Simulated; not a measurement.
# TiAu (Pmma): the volume at zero pressure

Where does the pressure of TiAu (Pmma) vanish?

Program: an electronic-structure code. Level of theory: DFT PBE, scalar-relativistic, plane waves, PAW. These are calculated values, not measurements.

## (1) The structure to begin with

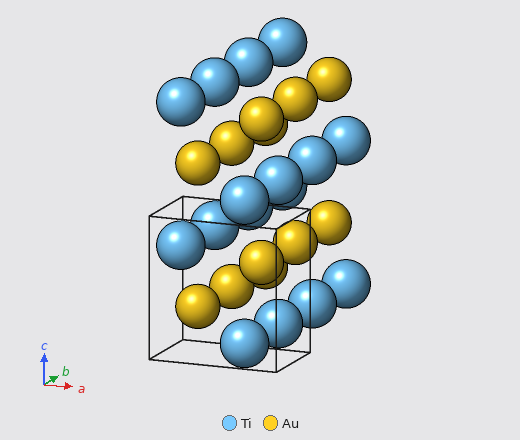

Start, viewed slightly off an axis; titanium blue, gold amber. 1×3×2 cells are drawn. Atoms on the faces are drawn again on the opposite ones.

As a file:

```cif
data_structure
_symmetry_space_group_name_H-M 'Pmma'
_symmetry_Int_Tables_number 51
_cell_length_a 4.6151
_cell_length_b 2.9552
_cell_length_c 4.9475
_cell_angle_alpha 90.000
_cell_angle_beta 90.000
_cell_angle_gamma 90.000
_cell_volume 67.48
loop_
_atom_site_label
_atom_site_type_symbol
_atom_site_symmetry_multiplicity
_atom_site_Wyckoff_symbol
_atom_site_fract_x
_atom_site_fract_y
_atom_site_fract_z
_atom_site_occupancy
Ti1 Ti 2 e 0.25000 0.00000 0.82019 1
Au1 Au 2 f 0.25000 0.50000 0.32411 1
```

The moments start at Ti 1.00 μB.

## (2) First run, at the start cell

File input.yaml:

```yaml
crystal:
  lattice:
    - [4.61507137, 0.0, 0.0]
    - [0.0, 2.9551944, 0.0]
    - [0.0, 0.0, 4.947513]
  atoms:
    - { symbol: Ti, position: [0.25, 0.0, 0.82019051], spin: 1.0 }
    - { symbol: Ti, position: [0.75, 0.0, 0.17980949], spin: 1.0 }
    - { symbol: Au, position: [0.25, 0.5, 0.32411048] }
    - { symbol: Au, position: [0.75, 0.5, 0.67588952] }
basis:
  ecutwfc: 420
  ecutrho_ratio: 4
kpoints:
  mp_grid: { grid: [10, 14, 8] }
hamiltonian:
  xc: pbe
scf:
  occupations: { method: gaussian, width: 0.05 }
output:
  forces: true
  stress: true
  eigenvalues: true
  populations: true
magnetization:
  spin_polarized: true
relax:
  f_tol: 0.01
  max_steps: 60
  cell: { stress_tol: 0.04 }
```

Command:

```console
dft run input.yaml --threads 4 --pin off --max-ram 10240MiB --backend cpu --events-out ev --progress --plain --runs-dir out
```

What it wrote:

```text
Warning: RAYON_NUM_THREADS=4 ignored (pool sized by the plan → 4); use --threads N
Engine: dft, x86_64-unknown-linux-gnu
Pseudopotentials: kind: paw
Pseudopotential: Ti, paw, valence charge 12, recommended cutoff 420 eV (normal), Ti.paw
Pseudopotential: Au, paw, valence charge 19, recommended cutoff 420 eV (normal), Au.paw
Functional definition: PBE
  parameter kappa = 0.804
  parameter beta = 0.06672455060314922
  exchange = pbe_x(kappa = kappa, mu = beta*pi^2/3)
  correlation = pbe_c(beta = beta)
Crystal: 4 atoms, lattice volume = 67.476 Å³
Basis set: ecut = 420 eV, 1311 PW (Γ), exchange–correlation on 64×40×72 points (8 copies of the dense FFT grid, shifted against one another)
Bands: 39, of which v1, the nominal top of the filled ones, is band 31 counted from 1 (30 counted from 0)
Symmetry: 8 space group operations
Space group: Pmma (ITA 51), of the structure as read, at distance tolerance 4.1e-5 Å
Magnetic group: BNS 51.289 (UNI 387), of the structure as read, at distance tolerance 4.1e-5 Å
k-points: 240 of 1120
Non-local potential: Ti, projectors of the file, l = 0: 3, l = 1: 2, l = 2: 3, l = 3: 1
Non-local potential: Au, projectors of the file, l = 0: 3, l = 1: 2, l = 2: 2, l = 3: 1
PAW form: soft (Blöchl's): semilocal exchange-correlation on the pseudo side does not see the compensation charge
PAW one-centre angular grid: Ti, 590 points (default); XC on 64 Gauss nodes
PAW one-centre angular grid: Au, 590 points (default); XC on 64 Gauss nodes
Initial density: superposition of atomic densities (chi_scale 0.1, normalization cell, long waves kept (reshape's long-wave potential 0.01 eV rms))
Starting moments: Σ|m| = 2 μB on 2 of 4 sites
Initial wavefunctions: pseudopotential atomic-orbital guess
Functional: x = pbe(κ = 0.804, μ = 0.2195149727645171), c = pbe(β = 0.06672455060314922)
SCF iter   1: F=—  HF=-31309.309375 eV  |F-HF|=—  |Δ(HF+E_count)|=         —  Δρ=1.45e-1 (↑1.43e-1 ↓1.45e-1)  dr2=1.10e2  dr2_m=7.67e-2  M=1.187 μB ∫|m|=1.636 μB  β_m=0.30  ethr=3.10e-3  ⟨swp⟩=4.1  Hψ=56940  notcnv=0
Mixer restart at iter 1: flushing history
preconditioner: auto → Kerker (q_TF=auto, 2.690 Å⁻¹)  [metal: Δε(μ)=0.004 eV  Ē_g=4.883 eV  σ=0.050 eV  W_gap=0.04  n_scr=20 (ndim 8)  ℏωp=24.8 eV  f_vac=0.000  D(μ)=3.86/eV (n_scr^D=38)]
spin=Collinear: Kerker preconditioning applied to the charge; magnetization (m = ρ↑ − ρ↓) channel mixes plain (no charge-response kernel on spin).
SCF iter   2: F=—  HF=-31302.629251 eV  |F-HF|=—  |Δ(HF+E_count)|=    6.68e0  Δρ=6.06e-2 (↑5.53e-2 ↓6.06e-2)  dr2=2.13e1  dr2_m=5.92e-2  M=1.529 μB ∫|m|=1.618 μB  β_m=0.39  ethr=3.10e-3  ⟨swp⟩=3.1  Hψ=43470  notcnv=0  defer=758
SCF iter   3: F=—  HF=-31299.606187 eV  |F-HF|=—  |Δ(HF+E_count)|=    3.02e0  Δρ=2.00e-2 (↑2.00e-2 ↓1.69e-2)  dr2=1.60e0  dr2_m=2.49e-2  M=1.640 μB ∫|m|=1.667 μB  β_m=0.65  ethr=3.10e-3  ⟨swp⟩=2.9  Hψ=34422  notcnv=0  defer=778
SCF iter   4: F=—  HF=-31299.542853 eV  |F-HF|=—  |Δ(HF+E_count)|=   6.33e-2  Δρ=9.66e-3 (↑9.66e-3 ↓8.82e-3)  dr2=2.76e-1  dr2_m=3.33e-3  M=1.661 μB ∫|m|=1.694 μB  β_m=0.65  ethr=2.59e-3  ⟨swp⟩=2.1  Hψ=40482  notcnv=0  defer=814
SCF iter   5: F=—  HF=-31299.609999 eV  |F-HF|=—  |Δ(HF+E_count)|=         —  Δρ=5.95e-3 (↑3.61e-3 ↓5.95e-3)  dr2=6.79e-2  dr2_m=5.47e-3  M=1.762 μB ∫|m|=1.797 μB  β_m=0.65  ethr=4.46e-4  ⟨swp⟩=2.5  Hψ=27285  notcnv=0  defer=805
Mixer restart at iter 5: flushing history
SCF iter   6: F=—  HF=-31299.608164 eV  |F-HF|=—  |Δ(HF+E_count)|=   1.83e-3  Δρ=2.66e-3 (↑2.39e-3 ↓2.66e-3)  dr2=7.41e-3  dr2_m=2.61e-3  M=1.797 μB ∫|m|=1.835 μB  β_m=0.79  ethr=1.09e-4  ⟨swp⟩=2.2  Hψ=28216  notcnv=0  defer=790
SCF iter   7: F=—  HF=-31299.607610 eV  |F-HF|=—  |Δ(HF+E_count)|=   5.55e-4  Δρ=8.00e-4 (↑6.99e-4 ↓8.00e-4)  dr2=1.57e-3  dr2_m=2.14e-4  M=1.815 μB ∫|m|=1.856 μB  β_m=0.87  ethr=1.20e-5  ⟨swp⟩=2.0  Hψ=32405  notcnv=0  defer=794
SCF iter   8: F=—  HF=-31299.607539 eV  |F-HF|=—  |Δ(HF+E_count)|=   7.07e-5  Δρ=2.79e-4 (↑2.79e-4 ↓2.15e-4)  dr2=4.27e-4  dr2_m=4.14e-6  M=1.822 μB ∫|m|=1.865 μB  β_m=0.93  ethr=2.53e-6  ⟨swp⟩=2.1  Hψ=26473  notcnv=0  defer=794
SCF iter   9: F=—  HF=-31299.607456 eV  |F-HF|=—  |Δ(HF+E_count)|=   8.25e-5  Δρ=2.01e-4 (↑2.01e-4 ↓1.04e-4)  dr2=6.83e-5  dr2_m=2.40e-6  M=1.820 μB ∫|m|=1.864 μB  β_m=0.97  ethr=6.89e-7  ⟨swp⟩=2.0  Hψ=26001  notcnv=0  defer=794
SCF iter  10: F=—  HF=-31299.607466 eV  |F-HF|=—  |Δ(HF+E_count)|=   9.17e-6  Δρ=4.84e-5 (↑4.84e-5 ↓3.25e-5)  dr2=5.05e-6  dr2_m=2.66e-7  M=1.820 μB ∫|m|=1.864 μB  β_m=0.98  ethr=1.10e-7  ⟨swp⟩=2.0  Hψ=28691  notcnv=0  defer=794
SCF iter  11: F=—  HF=-31299.607465 eV  |F-HF|=—  |Δ(HF+E_count)|=   4.95e-7  Δρ=1.30e-5 (↑1.15e-5 ↓1.30e-5)  dr2=5.57e-7  dr2_m=1.53e-8  M=1.820 μB ∫|m|=1.864 μB  β_m=0.99  ethr=8.15e-9  ⟨swp⟩=2.0  Hψ=26001  notcnv=0  defer=794
SCF iter  12: F=—  HF=-31299.607465 eV  |F-HF|=—  |Δ(HF+E_count)|=   1.93e-8  Δρ=3.03e-6 (↑3.03e-6 ↓2.26e-6)  dr2=2.71e-8  dr2_m=2.99e-10  M=1.820 μB ∫|m|=1.864 μB  β_m=1.00  ethr=8.98e-10  ⟨swp⟩=2.0  Hψ=25476  notcnv=0  defer=794
SCF iter  13: F=-31299.607465 eV  HF=-31299.607465 eV  |F-HF|=1.09e-10  |Δ(HF+E_count)|=   1.20e-9  Δρ=5.92e-7 (↑5.92e-7 ↓4.19e-7)  dr2=4.43e-10  dr2_m=3.84e-11  M=1.820 μB ∫|m|=1.863 μB  ethr=4.37e-11  ⟨swp⟩=8.1  Hψ=66461  notcnv=0
SCF 1 converged in 13 iterations: F = -31299.607465 eV  dr2 = 4.43e-10
relax step   1: F+E_penalty+E_count = -31299.60746514 eV  Δ(F+E_penalty+E_count) = +0.000e0 eV  max|allowed force component| = 1.237e-1 eV/Å  Δτ_max = 0.0000 Å  P = +1.910 GPa  Ω = 67.476 Å³  (13 SCF iters, dr2 threshold 1.00e-7 eV, accepted)
[... 17 lines left out ...]
relax step   2: F+E_penalty+E_count = -31299.60207843 eV  Δ(F+E_penalty+E_count) = +5.387e-3 eV  max|allowed force component| = 1.219e-1 eV/Å  Δτ_max = 0.0486 Å  P = -2.790 GPa  Ω = 69.956 Å³  energy of the carried Pulay correction = -6.638e-4 eV  (8 SCF iters, dr2 threshold 4.00e-7 eV, rejected (line search))
[... 19 lines left out ...]
relax step   3: F+E_penalty+E_count = -31299.61847737 eV  Δ(F+E_penalty+E_count) = -1.101e-2 eV  max|allowed force component| = 3.653e-2 eV/Å  Δτ_max = 0.0246 Å  P = -0.006 GPa  Ω = 68.440 Å³  energy of the carried Pulay correction = -2.608e-4 eV  (12 SCF iters, accepted)
[... 13 lines left out ...]
relax step   4: F+E_penalty+E_count = -31299.61899732 eV  Δ(F+E_penalty+E_count) = -5.200e-4 eV  max|allowed force component| = 1.535e-2 eV/Å  Δτ_max = 0.0061 Å  P = -0.075 GPa  Ω = 68.501 Å³  energy of the carried Pulay correction = -2.774e-4 eV  (7 SCF iters, dr2 threshold 1.49e-7 eV, accepted)
[... 12 lines left out ...]
relax step   5: F+E_penalty+E_count = -31299.61912407 eV  Δ(F+E_penalty+E_count) = -1.267e-4 eV  max|allowed force component| = 4.119e-3 eV/Å  Δτ_max = 0.0034 Å  P = -0.008 GPa  Ω = 68.487 Å³  energy of the carried Pulay correction = -2.734e-4 eV  (6 SCF iters, dr2 threshold 9.53e-8 eV, accepted)
[... 13 lines left out ...]
relax step   6: F+E_penalty+E_count = -31299.61937402 eV  Δ(F+E_penalty+E_count) = -2.500e-4 eV  max|allowed force component| = 4.100e-3 eV/Å  Δτ_max = 0.0000 Å  P = -0.010 GPa  Ω = 68.487 Å³  stress off target by 1.17e-2 GPa  SCF on the basis re-selected at this cell (its energy is not comparable with the rows above)  (7 SCF iters)
basis re-selected at this cell: Δ(F+E_penalty+E_count) = -2.500e-4 eV, ΔP = -0.002 GPa vs the last step (what re-selecting the basis moved, of the pressure what is left beyond the Pulay correction that the steps carried, after the strain that the cell walked since its last selection, with what the two solves' SCF thresholds leave and, on support functions, any second-order correction that the steps lacked; it is no measure of the basis error at this ecutwfc). The dense FFT grid was sized anew with the basis: this SCF ran on 32×24×36 points, the steps before it on 32×20×36, so part of this shift can come from that change (see relax.cell in the input reference). This SCF's stress stands 1.17e-2 GPa from its target on what of the cell is left free (relax.cell.stress_tol is 4.00e-2 GPa) and its largest allowed force component is 4.10e-3 eV/Å (relax.f_tol is 1.00e-2 eV/Å): within both
SCF converged after 7 iterations
Magnetization: 1.7837 μB (31.8918 up, 30.1082 down)
Absolute magnetization: 1.8265 μB (∫|ρ↑−ρ↓|, with the PAW one-centre terms)
Spin contamination: 0.0264 ħ² per cell (⟨S²⟩ above its minimum at these occupations)
Per-site moments (μB) at R_I (Å): [(0.709428219847513, 1.168864926927465), (0.7094282198475129, 1.1688649269274647), (0.028363618340060556, 1.1688649269274647), (0.028363618340060747, 1.168864926927465)]
Free energy (F): -31299.619374 eV
Harris-Foulkes:  -31299.619374 eV  (|F-HF|=7.28e-12)
Internal energy: -31299.615338 eV  (E = F + TS)
E sigma→0 (E₀):  -31299.617356 eV
Entropy (-TS):   -0.004036 eV (-1.009 meV/atom)
Fermi energy:    17.359783 eV
--- Per-component energies (eV) ---
  E_band       = -791.894810
  E_kinetic    = 1750.802565
  E_local      = -5364.860919  (includes V_loc(G=0)·N_el)
  E_nonlocal   = 158.043986
  E_hartree    = 2260.423081
  E_xc         = -653.314035
  E_vxc        = -797.547141  (∫ρ·V_xc dr)
  E_paw        = -21504.566473  (= ΣΔE_a)
  E_vpaw       = -1059.182557  (= ΣTr[D̂ρ^β])
  E_aug_tail   = 0.003122  (compensation charges beyond the density's cutoff)
  E_ewald      = -7946.146666
  E_smearing   = -0.004036  (= −TS)
  E_closure    = 0.000000  (closes the sum)
  Σ components = -31299.619374   (vs F -31299.619374, Δ=0.00e0)
--- Forces (eV/Å), atoms counted from 1 ---
  atom   1  Ti     0.00000000     0.00000000     0.00204946
  atom   2  Ti    -0.00000000    -0.00000000    -0.00204946
  atom   3  Au    -0.00000000     0.00000000    -0.00410019
  atom   4  Au     0.00000000    -0.00000000     0.00410019
  max |Σ_I F_I| component: 0.00e0 eV/Å
--- Stress (GPa, compression-positive) ---
       -0.009536      -0.000000       0.000000
       -0.000000      -0.008545      -0.000000
        0.000000      -0.000000      -0.011676
  P = ⅓ Tr σ = -0.0099 GPa (-0.099 kbar)
--- Band table (eV; the first three rows and the last of 480) ---
  k-point 0 ↑: bands = ["-88.8578", "-88.8545", "-40.3103", "-40.2827", "-40.2534", "-40.2499", "-40.1953", "-40.1871", "-40.1324", "-40.0943", "-16.4710", "-16.4263", "-16.3163", "-16.2920", "-16.2465", "-16.2198", "8.6317", "10.9340", "11.0240", "11.1243", "11.2527", "12.7544", "12.9295", "12.9361", "13.3884", "13.5392", "13.5851", "14.5825", "16.0652", "16.6683", "16.9408", "16.9635", "17.0246", "18.7057", "19.1438", "19.1528", "19.4080", "19.5680", "19.9126"]
[... 3 lines left out ...]
--- Relaxed structure (5 steps of the walk, 4 accepted, 1 SCFs on fresh bases) ---
  F+E_penalty+E_count = -31299.61937402 eV   max|allowed force component| = 4.100e-3 eV/Å   (the final SCF, on the basis selected at the relaxed cell)
  cell:  # Å, volume = 68.4868 Å³
    - [4.627687820311756, 0.0, 0.0]
    - [0.0, 2.993568564963223, 0.0]
    - [0.0, 0.0, 4.943717709977737]
  atoms:
    - { symbol: Ti, position: [0.25, 0.0, 0.8132961243612254] }
    - { symbol: Ti, position: [0.75, 0.0, 0.18670387563877486] }
    - { symbol: Au, position: [0.25, 0.5000000000000001, 0.32013304093513245] }
    - { symbol: Au, position: [0.75, 0.5000000000000001, 0.6798669590648677] }
--- Löwdin populations: 4 sites ---
  site symbol       q [e]    m [muB]
     0     Ti     11.8647     0.8690
     1     Ti     11.8647     0.8690
     2     Au     18.7210     0.0144
     3     Au     18.7210     0.0144
  spilling = 0.013363 (of n_electrons = 62.000000)
```

Wall time 87 s (4 threads of Intel Xeon Platinum 8488C (Sapphire Rapids), shared host); peak memory 1.2 GiB.

Step by step:

```tsv
step	energy from step 1 (meV/atom)	largest force component (eV/Å)	pressure (GPa)	volume (Å³/atom)
1	0.0	0.124	1.91	16.869
2	1.3	0.122	-2.79	17.489
3	-2.8	0.037	-0.01	17.110
4	-2.9	0.015	-0.08	17.125
5	-2.9	0.004	-0.01	17.122
6	-3.0	0.004	-0.01	17.122
```

Step 1 is the start. Step 2 was tried and not accepted. Step 6 repeats the geometry before it on a plane-wave basis chosen anew for the final cell, which shifts the energy by -0.1 meV/atom. The run keeps the 8 symmetry operations that it found, so it can't reach a distortion that breaks them.

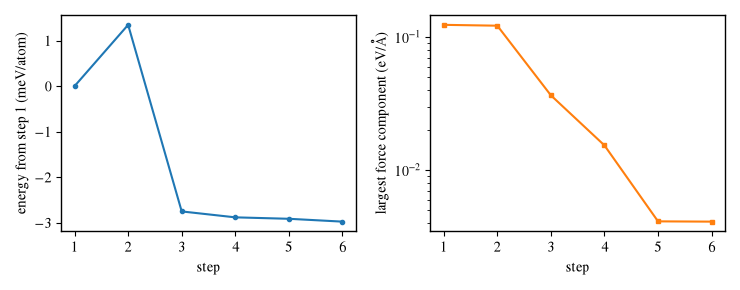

Energy and largest force along the relaxation.

Read off: volume 17.122 Å³/atom, pressure -0.01 GPa, metallic, moments in the atoms' spheres Ti 0.71 μB.

## (3) What came out

| quantity | value |
| --- | --- |
| volume | 17.122 Å³/atom |
| pressure | -0.01 GPa |
| conventional cell | a = 4.628 Å, b = 2.994 Å, c = 4.944 Å, α = 90.00°, β = 90.00°, γ = 90.00° |
| gap on the mesh | none (metal) |
| moments in the spheres | Ti 0.71 μB |

What this shows: The volume went from 16.87 to 17.12 Å³/atom (+1.5 %), where 0.01 GPa is left. Only the order of the starting moments is followed; others weren't tried in this session. Spin–orbit coupling is left out, though the cell holds Au; in elements this heavy it can shift levels and gaps by tenths of an eV.
